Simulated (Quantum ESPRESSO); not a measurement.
# Magnetism of MnS against volume

Browneite (MnS) in the cubic space group F4̄3m, with a = 5.600 Å. Three magnetic states were followed over a range of volumes, calculated in Quantum ESPRESSO with the PBE+U functional (a plane-wave cutoff of 544 eV and 6 × 6 × 6 k-points), with U = 4 eV on Mn d; the cell was scaled and nothing relaxed.

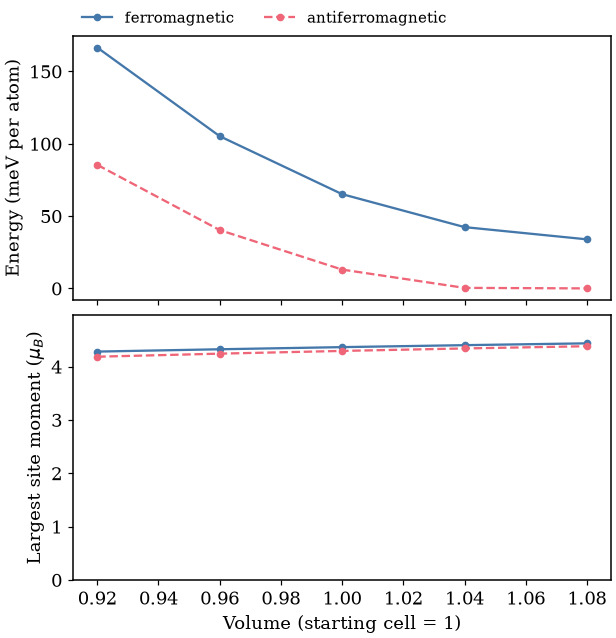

In the antiferromagnetic state 8 of 12 magnetic neighbours at 3.96 Å are antiparallel. Of the states tried, the antiferromagnetic one is lowest at every volume. In the antiferromagnetic state the largest moment grows from 4.18 to 4.38 μB as the cell expands from 0.92 to 1.08. A run without spin lies far above, by 2164 meV per atom in the starting cell, and isn't drawn. The measured Néel temperature is about 100 K (PMC8552351), though the pattern of that order isn't compared here.

Measured cost of this study's runs, whether or not they are used above (Quantum ESPRESSO's pw.x, SCF, MnS, cutoff 544.2 eV), all on 2 MPI ranks of Intel Xeon Platinum 8488C (Sapphire Rapids), shared host:

| level | atoms | k-mesh | runs | wall time |
| --- | --- | --- | --- | --- |
| PBE+U, spin-polarised | 2 | 6×6×6 | 5 | 8.7 to 11 s each |
| PBE+U, spin-polarised | 4 | 6×3×6 | 5 | 53 to 70 s each |
| PBE+U | 2 | 6×6×6 | 5 | 5.7 to 7.6 s each |

[This study's Quantum ESPRESSO runs used version 7.5.]
